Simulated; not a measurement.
**Geometry relaxation of ZnO (part 1 of 2)**

The run: geometry relaxation of ZnO (16 atoms in the cell). Method and program: DFT r2SCAN, scalar-relativistic, plane waves, PAW, no spin polarisation.

The structure derives from a Materials Project entry. It belongs to a series of runs on one base structure; here: 0 of 8 Zn sites taken by Cd, cell and atoms relaxed. Figures and captions count atoms from 1; the log counts them from 0 in places.

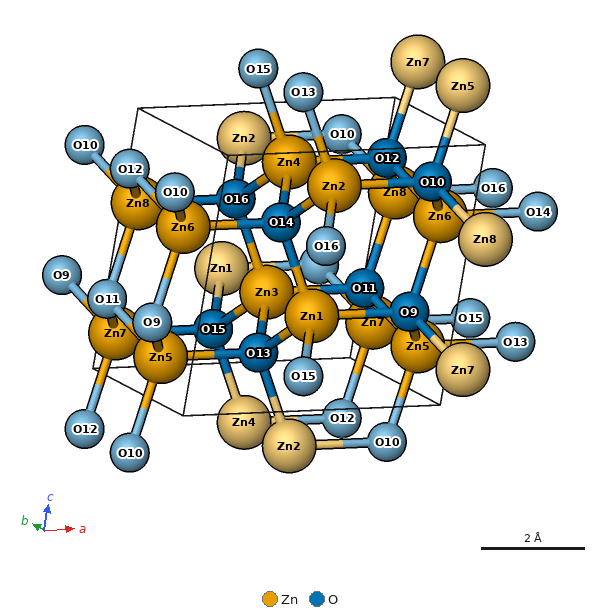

Figure 1. The input geometry (ball-and-stick view of the cell of the calculation, seen slightly off an axis; neighbours outside the cell are drawn fainter; atoms are numbered from 1 in the order of the input). An atom can appear more than once, as a periodic image.

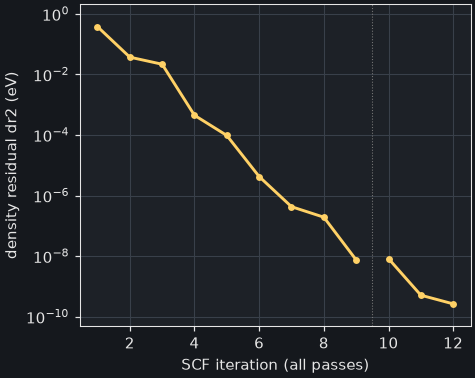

Figure 2. Convergence of the self-consistent field: density residual dr2 against the SCF iteration. The dotted lines part the SCF passes of the relaxation: geometry steps, rejected trials and re-solves on a re-selected basis. The passes take 9 and 3 iterations.

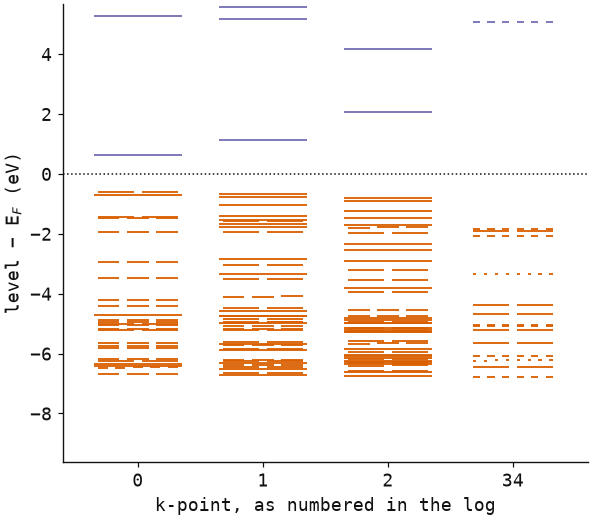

Figure 3. Kohn–Sham levels near the Fermi level (dotted) at the few k-points that the log prints; levels within 0.02 eV of each other stand side by side. Among these points the highest filled and lowest empty levels are 1.24 eV apart, which is the gap on the mesh.

The input that produced these results follows, with the program's output.

Input file
```yaml
crystal:
  lattice:
    - [0.0, 0.0, 5.2123115492]
    - [-6.4697384427, 1.0e-10, 0.0]
    - [3.2348692213, -5.6029578473, 0.0]
  atoms:
    - { symbol: Zn, position: [0.5004294477, 0.1666666667, 0.3333333333] }
    - { symbol: Zn, position: [0.5004294477, 0.1666666667, 0.8333333333] }
    - { symbol: Zn, position: [0.5004294477, 0.6666666667, 0.3333333333] }
    - { symbol: Zn, position: [0.5004294477, 0.6666666667, 0.8333333333] }
    - { symbol: Zn, position: [0.0004294477, 0.3333333333, 0.1666666667] }
    - { symbol: Zn, position: [0.0004294477, 0.3333333333, 0.6666666667] }
    - { symbol: Zn, position: [0.0004294477, 0.8333333333, 0.1666666667] }
    - { symbol: Zn, position: [0.0004294477, 0.8333333333, 0.6666666667] }
    - { symbol: O, position: [0.8798805523, 0.1666666667, 0.3333333333] }
    - { symbol: O, position: [0.8798805523, 0.1666666667, 0.8333333333] }
    - { symbol: O, position: [0.8798805523, 0.6666666667, 0.3333333333] }
    - { symbol: O, position: [0.8798805523, 0.6666666667, 0.8333333333] }
    - { symbol: O, position: [0.3798805523, 0.3333333333, 0.1666666667] }
    - { symbol: O, position: [0.3798805523, 0.3333333333, 0.6666666667] }
    - { symbol: O, position: [0.3798805523, 0.8333333333, 0.1666666667] }
    - { symbol: O, position: [0.3798805523, 0.8333333333, 0.6666666667] }
basis:
  ecutwfc: 500
kpoints:
  mp_grid: { grid: [8, 6, 6] }
hamiltonian:
  xc: r2scan
scf:
  occupations: { method: gaussian, width: 0.01 }
output:
  forces: true
  stress: true
  eigenvalues: true
relax:
  adjacent_minimum: "off"
  f_tol: 0.015
  max_steps: 60
  cell: { stress_tol: 0.15 }
```

Launched with:
```bash
dft run input.yaml --threads 2 --pin off --max-ram 5120MiB --backend cpu --events-out ev --progress --plain --runs-dir out
```

Log
```
Engine: dft, x86_64-unknown-linux-gnu
Pseudopotentials: kind: paw
Pseudopotential: Zn, paw, valence charge 12, recommended cutoff 500 eV (meta_gga), Zn.paw
Pseudopotential: O, paw, valence charge 6, recommended cutoff 500 eV (meta_gga), O.paw
Functional definition: r2SCAN
  parameter k0 = 0.174
  parameter k1 = 0.065
  parameter a1 = 4.9479
  exchange = r2scan_x(k0 = k0, k1 = k1, a1 = a1)
  correlation = r2scan_c
Crystal: 16 atoms, lattice volume = 188.945 Å³
Basis set: ecut = 500 eV, 4789 PW (Γ), exchange–correlation on 160×192×192 points (64 copies of the dense FFT grid, shifted against one another)
Bands: 88, of which v1, the nominal top of the filled ones, is band 72 counted from 1 (71 counted from 0)
Symmetry: 48 space group operations
Space group: P63mc (ITA 186), of the structure as read, at distance tolerance 5.7e-5 Å
k-points: 35 of 288 (time reversal used)
Non-local potential: Zn, projectors of the file, l = 0: 2, l = 1: 2, l = 2: 3, l = 3: 1
Non-local potential: O, projectors of the file, l = 0: 2, l = 1: 2, l = 2: 1
PAW form: soft (Blöchl's): semilocal exchange-correlation on the pseudo side does not see the compensation charge
PAW frozen core: Zn, regenerated for the run's functional (the file was generated under x = pbe(κ = 0.804, μ = 0.2195149727645171), c = pbe(β = 0.06672455060314922))
PAW frozen core: O, regenerated for the run's functional (the file was generated under x = pbe(κ = 0.804, μ = 0.2195149727645171), c = pbe(β = 0.06672455060314922))
PAW one-centre angular grid: Zn, 590 points (default); XC on 261 of its mesh's 2673 points in the sphere
PAW one-centre angular grid: O, 302 points (default); XC on 160 Gauss nodes
Initial density: superposition of atomic densities (neutral atoms: chi_scale 0, normalization atom), corrected by the library's trained network
Initial wavefunctions: pseudopotential atomic-orbital guess
Functional: x = r2scan, c = r2scan; τ floored in thin density (d = 2e-4 eV/Å³)
SCF iter   1: F=—  HF=-31159.328584 eV  |F-HF|=—  |Δ(HF+E_count)|=         —  Δρ=2.03e-2  dr2=3.79e-1  dr2_τ=4.02e-1  ethr=1.77e-3  ⟨swp⟩=5.8  Hψ=11188  notcnv=0  defer=21
preconditioner: auto → Resta (q_TF=auto, 2.608 Å⁻¹)  ε∞=6.6  [insulator: Δε(μ)=1.381 eV  Ē_g=13.679 eV  σ=0.010 eV  W_gap=1.00  n_scr=58 (ndim 8)  ℏωp=32.4 eV  f_vac=0.033  D(μ)=0.00/eV (n_scr^D=0)  ε∞_Penn≈6.6]
SCF iter   2: F=—  HF=-31159.426450 eV  |F-HF|=—  |Δ(HF+E_count)|=   9.79e-2  Δρ=4.94e-3  dr2=3.72e-2  dr2_τ=2.72e-3  ethr=2.63e-4  ⟨swp⟩=2.3  Hψ=6080  notcnv=0  defer=328
SCF iter   3: F=—  HF=-31159.416133 eV  |F-HF|=—  |Δ(HF+E_count)|=   1.03e-2  Δρ=4.78e-3  dr2=2.17e-2  dr2_τ=8.35e-4  ethr=2.58e-5  ⟨swp⟩=2.0  Hψ=5224  notcnv=0  defer=328
SCF iter   4: F=—  HF=-31159.411340 eV  |F-HF|=—  |Δ(HF+E_count)|=   4.79e-3  Δρ=5.45e-4  dr2=4.47e-4  dr2_τ=1.07e-4  ethr=1.50e-5  ⟨swp⟩=2.6  Hψ=4957  notcnv=0  defer=328
SCF iter   5: F=—  HF=-31159.411658 eV  |F-HF|=—  |Δ(HF+E_count)|=   3.18e-4  Δρ=2.96e-4  dr2=9.63e-5  dr2_τ=8.08e-6  ethr=3.10e-7  ⟨swp⟩=2.1  Hψ=4388  notcnv=0  defer=328
SCF iter   6: F=—  HF=-31159.411834 eV  |F-HF|=—  |Δ(HF+E_count)|=   1.76e-4  Δρ=4.59e-5  dr2=4.23e-6  dr2_τ=6.52e-8  ethr=6.69e-8  ⟨swp⟩=2.0  Hψ=4817  notcnv=0  defer=328
SCF iter   7: F=—  HF=-31159.411837 eV  |F-HF|=—  |Δ(HF+E_count)|=   2.78e-6  Δρ=1.63e-5  dr2=4.27e-7  dr2_τ=2.75e-8  ethr=2.94e-9  ⟨swp⟩=2.0  Hψ=5055  notcnv=0  defer=328
SCF iter   8: F=—  HF=-31159.411837 eV  |F-HF|=—  |Δ(HF+E_count)|=   1.01e-7  Δρ=1.04e-5  dr2=1.92e-7  dr2_τ=1.50e-8  ethr=6.94e-11  ⟨swp⟩=10.5  Hψ=15026  notcnv=0
SCF iter   9: F=-31159.411837 eV  HF=-31159.411837 eV  |F-HF|=5.05e-9  |Δ(HF+E_count)|=   4.29e-8  Δρ=2.11e-6  dr2=7.46e-9  dr2_τ=3.12e-10  ethr=6.94e-11  ⟨swp⟩=4.0  Hψ=9906  notcnv=0
SCF 1 converged in 9 iterations: F = -31159.411837 eV  dr2 = 7.46e-9
  greatest PAW one-centre occupation: 0.987 electrons in one spin orbital (limit 2), on the Zn atom at site 7 (counted from 0), in its partial waves of l = 2
relax step   1: F+E_penalty+E_count = -31159.41183665 eV  Δ(F+E_penalty+E_count) = +0.000e0 eV  max|allowed force component| = 3.627e-3 eV/Å  Δτ_max = 0.0000 Å  P = +0.005 GPa  Ω = 188.945 Å³  (9 SCF iters, dr2 threshold 1.00e-7 eV, accepted)
Initial density: handed on by an earlier stage of this run
Initial wavefunctions: pseudopotential atomic-orbital guess (no wavefunctions were taken with the density)
iter 1 solved again at ethr=8.73e-8 eV; its pass at ethr=3.10e-3 eV (dr2=1.26e-4 eV) is discarded
SCF iter   1: F=—  HF=-31159.411734 eV  |F-HF|=—  |Δ(HF+E_count)|=         —  Δρ=2.19e-6  dr2=8.22e-9  dr2_τ=3.11e-10  ethr=8.73e-8  ⟨swp⟩=3.2  Hψ=20321  notcnv=0
eigensolver tolerance schedule: the retry pair's looser diagonalisation over-reported the residual by 15301.48 of it (diagonalisation noise at 0.76 of the residual, at the tolerance the schedule requests for it); recorded, not acted on — ethr = c·dr2/N_el stays at c = 1.0e-1
preconditioner: auto → Resta (q_TF=auto, 2.608 Å⁻¹)  ε∞=6.8  [insulator: Δε(μ)=1.238 eV  Ē_g=13.466 eV  σ=0.010 eV  W_gap=1.00  n_scr=58 (ndim 8)  ℏωp=32.4 eV  f_vac=0.035  D(μ)=0.00/eV (n_scr^D=0)  ε∞_Penn≈6.8]
SCF iter   2: F=—  HF=-31159.411837 eV  |F-HF|=—  |Δ(HF+E_count)|=   1.03e-4  Δρ=4.51e-7  dr2=5.09e-10  dr2_τ=1.78e-10  ethr=1.00e-12  ⟨swp⟩=4.7  Hψ=15224  notcnv=0
SCF iter   3: F=-31159.411837 eV  HF=-31159.411837 eV  |F-HF|=2.18e-11  |Δ(HF+E_count)|=  8.00e-11  Δρ=3.04e-7  dr2=2.63e-10  dr2_τ=4.86e-12  ethr=1.00e-12  ⟨swp⟩=2.4  Hψ=8859  notcnv=0
SCF 2 converged in 3 iterations: F = -31159.411837 eV  dr2 = 2.63e-10
relax step   2: F+E_penalty+E_count = -31159.41183665 eV  Δ(F+E_penalty+E_count) = -3.442e-9 eV  max|allowed force component| = 3.625e-3 eV/Å  Δτ_max = 0.0000 Å  P = +0.005 GPa  Ω = 188.945 Å³  stress off target by 2.01e-2 GPa  SCF on the basis re-selected at this cell (its energy is not comparable with the rows above)  (3 SCF iters)
basis re-selected at this cell: Δ(F+E_penalty+E_count) = -3.442e-9 eV, ΔP = +0.000 GPa vs the last step (what re-selecting the basis moved, of the pressure what is left beyond the Pulay correction that the steps carried, after the strain that the cell walked since its last selection, with what the two solves' SCF thresholds leave and, on support functions, any second-order correction that the steps lacked; it is no measure of the basis error at this ecutwfc). This SCF's stress stands 2.01e-2 GPa from its target on what of the cell is left free (relax.cell.stress_tol is 1.50e-1 GPa) and its largest allowed force component is 3.62e-3 eV/Å (relax.f_tol is 1.50e-2 eV/Å): within both
SCF converged after 3 iterations
Free energy (F): -31159.411837 eV
Harris-Foulkes:  -31159.411837 eV  (|F-HF|=2.18e-11)
Internal energy: -31159.411837 eV  (E = F + TS)
E sigma→0 (E₀):  -31159.411837 eV
Fermi energy:    7.588218 eV
--- Per-component energies (eV) ---
  E_band       = 198.666010
  E_kinetic    = 2451.268858
  E_local      = -16023.415717  (includes V_loc(G=0)·N_el)
  E_nonlocal   = 5370.392819
  E_hartree    = 6612.595929
  E_xc         = -1571.055009
  E_vxc        = -1263.066987  (∫ρ·V_xc dr)
  E_paw        = -16116.266956  (= ΣΔE_a)
  E_vpaw       = -3638.299903  (= ΣTr[D̂ρ^β])
  E_aug_tail   = 0.007449  (compensation charges beyond the density's cutoff)
  E_vtau       = 76.588783  (kinetic-family band-sum trace: ∫τ·v_τ [+ j·A + Jᵃ·Aᵃ] dr)
  E_ewald      = -11881.222733
  E_core_change = -1.716477  (= ΣΔE_core)
  E_smearing   = -0.000000  (= −TS)
  E_closure    = -0.000000  (closes the sum)
  Σ components = -31159.411837   (vs F -31159.411837, Δ=0.00e0)
```

Run time: the r2SCAN cell relaxation behind this (16 atoms in its input) needed 3.1 min of wall time on 2 threads of AMD EPYC 7R43 (Zen 3), with a peak memory of 1.2 GiB. The host was shared, and the program was a development build.
